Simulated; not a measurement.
# AlGaN₂: density of states around the gap, and what it means for S

AlGaN₂, tetragonal, space group P4̄m2 (No. 115), with a = 3.115 Å and c = 4.384 Å. Bands from the unnamed code (LDA, 18 × 18 × 14 k-points) were interpolated to a fine mesh. The curves assume rigid bands and one relaxation time τ for all carriers.

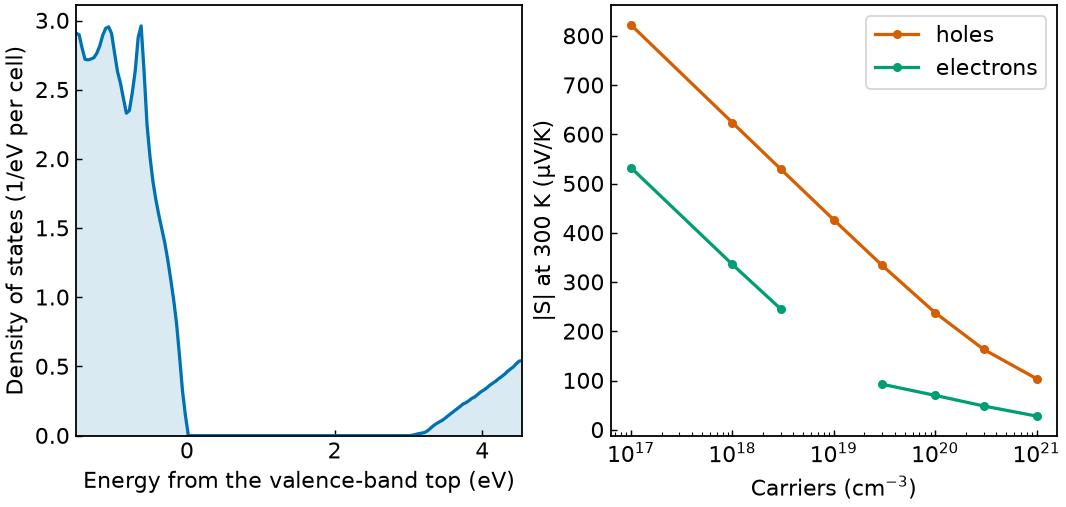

The computed gap is 3.05 eV; gaps from LDA are as a rule too small. Within 0.3 eV of the edges of the gap the cell has 0.24 states below and 0.0087 above, both spins counted. Where an edge holds more states, the same number of carriers leaves the Fermi level further out of the band, so |S| is larger for holes: 238 against 70 µV/K for electrons at 10²⁰ cm⁻³. Points that the mesh of k-points doesn't resolve are missing. The structure is taken as given: this run doesn't tell whether it is the form that the compound takes at room conditions.

Measured cost of this study's runs, whether or not they are used above (unnamed code, LDA, AlGaN2, 4 atoms, cutoff 420 eV), all on 2 threads of Arm Neoverse V2, shared host:

| run | k-mesh | dense mesh | runs | wall time |
| --- | --- | --- | --- | --- |
| SCF | 6×6×4 | – | 1 | 0.99 s |
| cell relaxation | 8×8×6 | – | 2 | 4.2 to 14 s each |
| SCF | 8×8×6 | – | 1 | 1.8 s |
| SCF, dense-mesh levels and bands, from a saved state | 8×8×6 | 18×18×14 | 1 | 14 s |
| SCF and states at listed k-points, from a saved state | 8×8×6 | – | 1 | 8.3 s |
